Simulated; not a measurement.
# BaC₂: infrared lines

BaC₂, trigonal, space group R3̄m (No. 166), a = 5.083 Å and c = 7.362 Å. The modes were computed with PBEsol by linear response (a plane-wave cutoff of 420 eV and 9 × 9 × 9 k-points), at the computed lattice constants. Each line is drawn with a width of 6 cm⁻¹, chosen for the plot; the lines are those of transverse modes, and the longitudinal ones of polar modes lie higher.

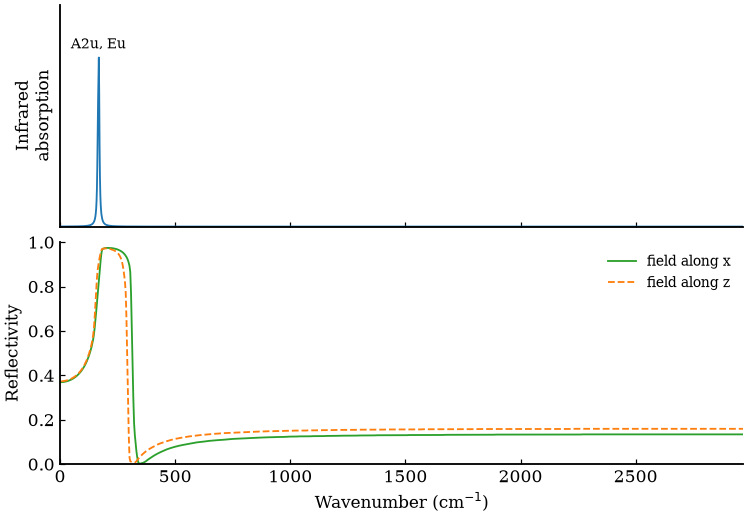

The primitive cell has three atoms, so there are 6 optical modes at the zone centre; they fall on four frequencies. In the infrared spectrum the Eu mode at 168.5 cm⁻¹ stands out. With the field along x more than 80 % of the light is reflected from about 165 to 305 cm⁻¹: the reststrahlen band. The reflectivity treats each mode as an oscillator whose damping is assumed to be 2 % of its frequency.

| frequency (cm⁻¹) | modes | symmetry | infrared (strongest = 100) |
| --- | --- | --- | --- |
| 164.3 | 1 | A2u | 46 |
| 168.5 | 2 | Eu | 100 |
| 299.8 | 2 | Eg | 0 |
| 1823.7 | 1 | A1g | 0 |

The structure is taken as given: this run doesn't tell whether it is the form that the compound takes at room conditions.

The run (DFPT phonons, PBEsol, BaC2, 3 atoms, k-mesh 9×9×9, cutoff 420 eV) took 66 s on 2 threads of Arm Neoverse V2, shared host.
